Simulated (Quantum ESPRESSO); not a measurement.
# Si: a phonon dispersion with imaginary modes

Si, tetragonal, space group I4/mmm (No. 139), with a = 3.258 Å and c = 2.629 Å. Frequencies computed with LDA in Quantum ESPRESSO by density-functional perturbation theory on 4 × 4 × 4 wavevectors, at the computed lattice constants.

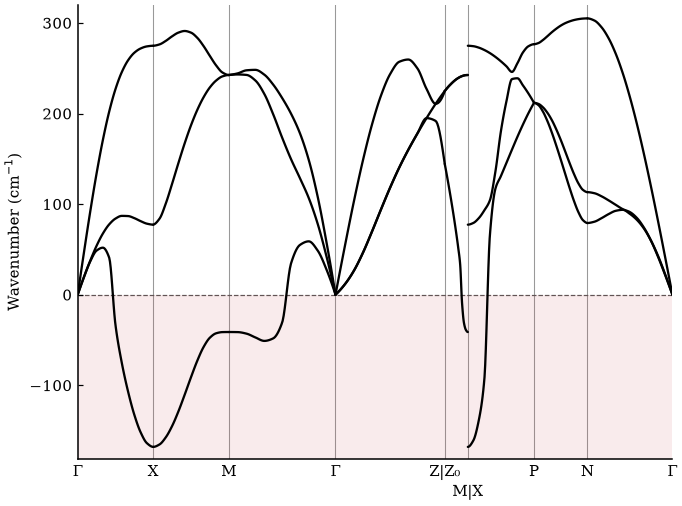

What lies below zero in the plot are imaginary frequencies. One branch dips below zero; the softest mode has 168i cm⁻¹, at X. A static lattice of this kind isn't a minimum of the energy with LDA: displacing the atoms along the softest mode lowers it.

This is not the usual form of Si, which has the space group Fd3̄m.

Wall times in the study that this comes from, which may hold more runs than are used here (LDA, Si, 1 atom, k-mesh 16×16×16, cutoff 40 Ry), on shared hosts:

| program | run | q-mesh | hardware | wall time |
| --- | --- | --- | --- | --- |
| Quantum ESPRESSO's pw.x | SCF | – | 4 MPI ranks of Arm Neoverse V2 | 4.1 s |
| Quantum ESPRESSO's ph.x | phonons by linear response | 4×4×4 | 4 MPI ranks of Arm Neoverse V2 | 15 min |
| Quantum ESPRESSO's matdyn.x | phonon dispersion | 4×4×4 | 1 thread of Arm Neoverse V2 | 0.47 s |

Each time is that of one step. Some steps read the files of earlier runs, which need not all be listed here.

[This study's Quantum ESPRESSO runs used version 7.5.]
